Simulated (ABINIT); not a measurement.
# Bands of RbBr along high-symmetry lines

RbBr in the cubic space group Fm3̄m, with a = 6.854 Å. The bands below were calculated in ABINIT with the PBE functional (a plane-wave cutoff of 517 eV). Dots are the computed points. Zero is the top of the valence band.

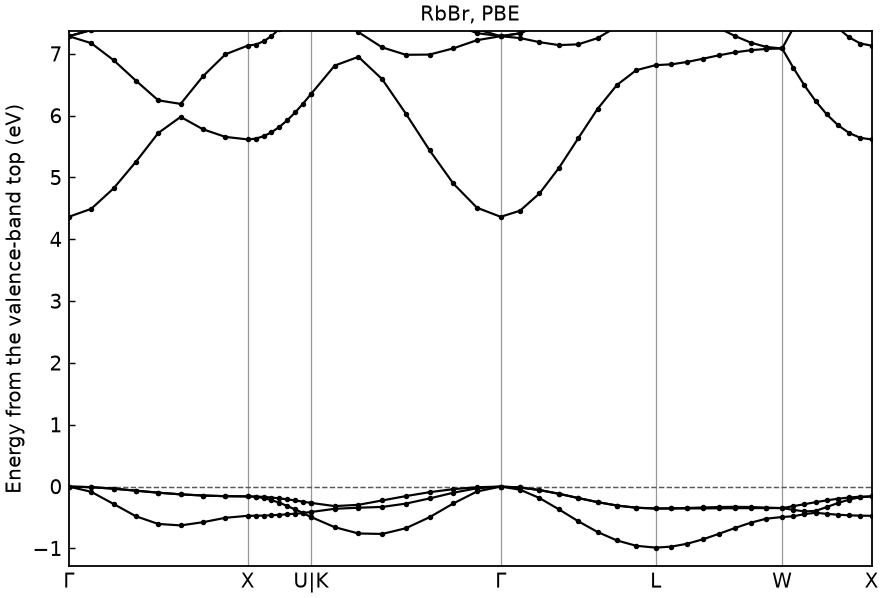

Both band edges lie at Γ on this path. The smallest gap on the path, 4.36 eV, is a vertical one to within 0.01 eV. The top valence bands (3 of them) reach down to −1.0 eV. Gaps from PBE tend to fall short of measured ones, often by a third or more. Spin–orbit coupling isn't included.

| point | highest filled (eV) | lowest empty (eV) | difference (eV) |
| --- | --- | --- | --- |
| Γ | 0.00 | 4.36 | 4.36 |
| X | −0.16 | 5.62 | 5.77 |
| U | −0.26 | 6.35 | 6.61 |
| K | −0.26 | 6.35 | 6.61 |
| L | −0.35 | 6.82 | 7.17 |
| W | −0.35 | 7.09 | 7.43 |

Wall times in the study that this comes from, which may hold more runs than are used here (ABINIT, PBE, RbBr, 2 atoms, cutoff 19 Ha), all on 4 MPI ranks of Arm Neoverse V1, shared host:

| run | k-mesh | wall time |
| --- | --- | --- |
| SCF | 6×6×6 | 5.7 s |
| bands | – | 8.7 s |

Each time is that of one step. Some steps read the files of earlier runs, which need not all be listed here.
